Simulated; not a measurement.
Single-point calculation of C2H7FGe

System: C2H7FGe.
Method: RKS wPBEh/def2-TZVPP.

Some settings of this run were made unusual or wrong on purpose. The geometry was changed on purpose from one at this level: PBE0-D4/def2-TZVP. Figures and captions count atoms from 1; the log counts them from 0 in places.

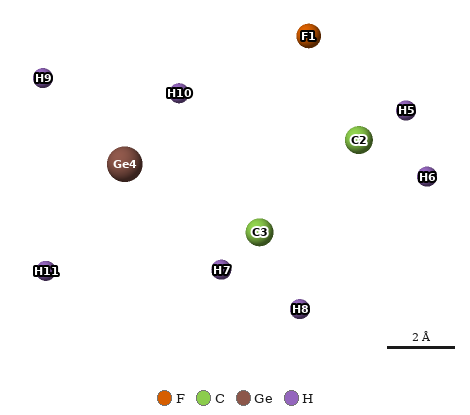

The structure as given in the input (ball-and-stick view, seen at a tilt; atoms are numbered from 1 in the order of the input). Sticks are drawn by distance; a stretched bond gets none, so the picture shows separate pieces.

**The input**
```yaml
crystal:
  periodic: [false, false, false]
  atoms:
    - {symbol: F, position_ang: [-3.205654, 4.103646, 1.882505]}
    - {symbol: C, position_ang: [0.476926, 3.797989, 0.928181]}
    - {symbol: C, position_ang: [1.707699, -0.149430, 1.189515]}
    - {symbol: Ge, position_ang: [-1.380173, -3.545085, -1.677846]}
    - {symbol: H, position_ang: [0.766065, 4.854706, -1.875981]}
    - {symbol: H, position_ang: [2.022348, 5.582545, 2.796580]}
    - {symbol: H, position_ang: [1.737309, -1.055681, 4.055144]}
    - {symbol: H, position_ang: [4.525295, -0.362434, 0.157372]}
    - {symbol: H, position_ang: [-5.129892, -4.151349, 0.158125]}
    - {symbol: H, position_ang: [-1.950439, -1.964583, -5.563662]}
    - {symbol: H, position_ang: [0.610643, -7.267347, -1.993281]}
basis:
  gaussian: {orbitals: def2-TZVPP}
hamiltonian: {xc: {name: wPBEh}, pseudopotentials: {relativity: none}}
output: {forces: true}
```

Hardware: 4 threads of AMD EPYC, 23 GiB of memory available, shared host.

Command:
```bash
dft run in.yaml --threads 4 --pin off --events-out ev --progress --plain --max-ram 10444MiB
```

**What the program printed**
```
Functional definition: wPBEh
  name "wPBEh"
  cite "Heyd, Scuseria & Ernzerhof, J. Chem. Phys. 118, 8207 (2003) doi:10.1063/1.1564060"
  cite "Krukau, Vydrov, Izmaylov & Scuseria, J. Chem. Phys. 125, 224106 (2006) doi:10.1063/1.2404663"
  cite "Heyd & Scuseria, J. Chem. Phys. 120, 7274 (2004) doi:10.1063/1.1668634"
  cite "Ernzerhof & Perdew, J. Chem. Phys. 109, 3313 (1998) doi:10.1063/1.476928"
  cite "Perdew, Burke & Ernzerhof, Phys. Rev. Lett. 77, 3865 (1996) doi:10.1103/PhysRevLett.77.3865"
  parent pbe
  parameter a = 0.25
  parameter omega = 0.11/bohr
  exchange = wpbe_x - a*pbe_x_sr(omega) + a*exact_x_sr(omega)
  correlation = pbe_c
1330 factors; their error is unknown
137 factors; integrals over basis functions are off by at most 7.5e-6 eV
mean field evaluation 1: about -61337.3802 eV, gradient 7.4e1 eV
mean field evaluation 2: about -60735.7420 eV, gradient 2.9e2 eV
mean field evaluation 4: about -60861.1141 eV, gradient 2.1e2 eV
mean field evaluation 8: about -61359.0106 eV, gradient 3.2e1 eV
mean field evaluation 16: about -61362.8449 eV, gradient 4.3e-1 eV
mean field evaluation 32: about -61362.8482 eV, gradient 9.7e-3 eV
mean field evaluation 64: about -61362.7979 eV, gradient 1.4e0 eV
mean field evaluation 96: about -61362.8435 eV, gradient 7.4e-2 eV
mean field evaluation 128: about -61362.8362 eV, gradient 1.7e-1 eV
mean field evaluation 160: about -61359.2264 eV, gradient 1.2e1 eV
mean field -61362.84818837 eV, -2255.0430776902 hartree, gradient 3.0e-6 eV, S^2 0.000000; 10 other end points of the search recorded, 0 dependent functions left out
the calculation of the forces begins
reference -61362.84827379 eV, -2255.0430808292 hartree; 30, 30 occupied and 209, 209 virtual orbitals, 1330 factors
Total energy: -61362.84827379 eV, -2255.0430808292 hartree
Atom 0 at    -3.205654     4.103646     1.882505 Å, force     0.238337    -0.050715    -0.070506 eV/Å
Atom 1 at     0.476926     3.797989     0.928181 Å, force     0.561873     1.179111    -0.330217 eV/Å
Atom 2 at     1.707699    -0.149430     1.189515 Å, force     1.222710    -0.460193     0.817569 eV/Å
Atom 3 at    -1.380173    -3.545085    -1.677846 Å, force    -0.327287    -0.333240    -0.292935 eV/Å
Atom 4 at     0.766065     4.854706    -1.875981 Å, force    -0.106715    -0.421736     1.229039 eV/Å
Atom 5 at     2.022348     5.582545     2.796580 Å, force    -0.666071    -0.747099    -0.845121 eV/Å
Atom 6 at     1.737309    -1.055681     4.055144 Å, force     0.037136     0.402839    -1.317233 eV/Å
Atom 7 at     4.525295    -0.362434     0.157372 Å, force    -1.268713     0.082611     0.514134 eV/Å
Atom 8 at    -5.129892    -4.151349     0.158125 Å, force     0.456219     0.078144    -0.212028 eV/Å
Atom 9 at    -1.950439    -1.964583    -5.563662 Å, force     0.076251    -0.176937     0.461119 eV/Å
Atom 10 at     0.610643    -7.267347    -1.993281 Å, force    -0.223739     0.447216     0.046180 eV/Å
Dipole moment:     0.979595    -2.075736    -0.963088 e Å
```

**What the run reported**

```json
{"quantity": "outcome", "value": "converged"}
{"quantity": "total energy", "value": "−61362.8483 eV"}
{"quantity": "SCF solution under orbital rotations", "value": "stable"}
{"quantity": "largest force (length of the vector)", "value": "1.541 eV/Å"}
{"quantity": "dipole moment", "value": "11.96 D"}
{"quantity": "wall time", "value": "29 s (CPU time 1.8 min)"}
{"quantity": "peak memory", "value": "0.68 GiB"}
```

**What went wrong**

A setting was made wrong on purpose: apart. The program still converged; that alone doesn't make its numbers results for the intended system.
